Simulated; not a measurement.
System: Gd2Mo2C3, space group C2/m.

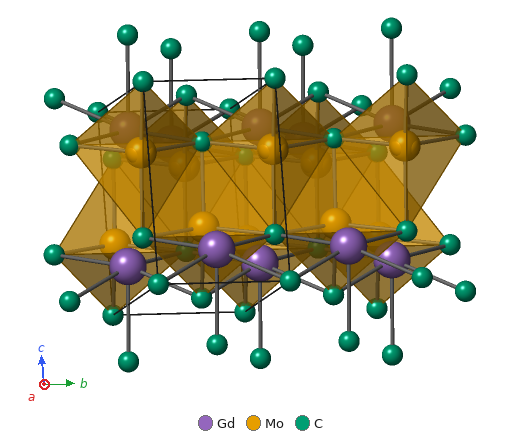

The structure (gadolinium purple, molybdenum orange, carbon teal). 1×2×1 conventional cells are drawn. Some periodic images of atoms are drawn too.

```cif
data_structure
_symmetry_space_group_name_H-M 'P 1'
_symmetry_Int_Tables_number 1
_cell_length_a 6.1679
_cell_length_b 6.1679
_cell_length_c 5.7556
_cell_angle_alpha 112.190
_cell_angle_beta 112.190
_cell_angle_gamma 31.588
_cell_volume 105.49
loop_
_atom_site_label
_atom_site_type_symbol
_atom_site_fract_x
_atom_site_fract_y
_atom_site_fract_z
_atom_site_occupancy
Gd1 Gd 0.39147 0.39147 0.18063 1
Gd2 Gd 0.60853 0.60853 0.81937 1
Mo3 Mo 0.15766 0.15766 0.32590 1
Mo4 Mo 0.84234 0.84234 0.67410 1
C5 C 0.25120 0.25120 0.73200 1
C6 C 0.74880 0.74880 0.26800 1
C7 C 0.00000 0.00000 0.00000 1
```

Level of theory: LDA with U = 6 eV on Gd f; plane-wave spin-polarised DFT, collinear, default PAW files, self-consistent single point. Settings: cutoff 420 eV, 14×14×8 k-mesh, Fermi-Dirac occupations, smearing width 0.05 eV, initial order antiferro +-, supercell matrix ([1, 0, 0], [0, 1, 0], [0, 0, 1]), start orbitals atoms, PAW set soft 2, starting moments 7 -7 0 0 0 0 0 μB. Functional: LDA with U = 6 eV on Gd f. The cell is a database entry; whether it is the phase that this substance takes at low temperature was not checked, so the results belong to this structure alone. The 4f shell is half filled, so it carries no orbital moment to first order.

Give the site moment at this level of theory.

By Hund's rule a half-filled 4f shell holds seven parallel spins, so Gd carries about 7 μB. Opposed moments of equal size cancel, so the cell has no net moment. Symmetry leaves 4 kinds of site among the 7 atoms, and equivalent atoms carry values of equal size. Of the site moment by atom, the largest in size is 6.93 μB, on Gd1.

Site moment by atom:

```csv
atom,site moment (μB)
Gd1,6.93
Gd2,-6.93
Mo3,0.00
Mo4,0.00
C5,0.00
C6,0.00
C7,0.00
```

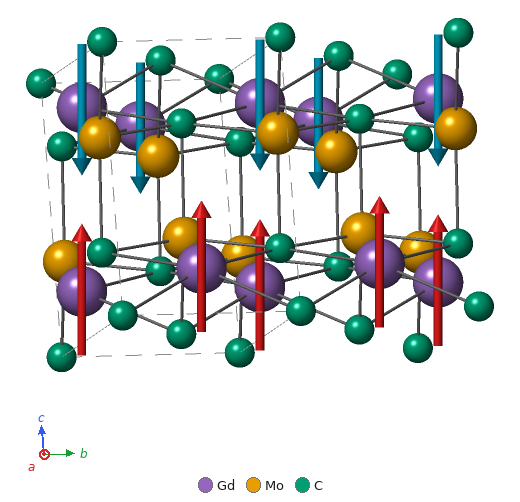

Site moment as arrows, the longest 6.93 μB. Up and down stand for the sign. Arrows give size and sign along the axis of quantisation, drawn up and down the page. The two directions have two colours. 1×2×1 conventional cells are drawn.

The run (SCF, LDA+U, spin-polarised, Gd2Mo2C3, 7 atoms, k-mesh 14×14×8, cutoff 420 eV) took 87 s on 4 threads of Intel Xeon Platinum 8559C (Emerald Rapids), shared host.

[Logs and program files are shortened in this print: banners, set-up blocks, solver, clock and traceback lines can be left out without a mark of their own.]

[Logs are printed without paths, hosts, clocks, repeated set-up lines and the standing remarks that a program may print on its own settings, such as how far it seeks lower states.]

[Hosts, paths, dates, database ids (printed as entryN), source tags and the programs' standing remarks are cut or masked in the printed files.]

[Where a cell is said to come from a database of computed structures, the database is the Materials Project.]
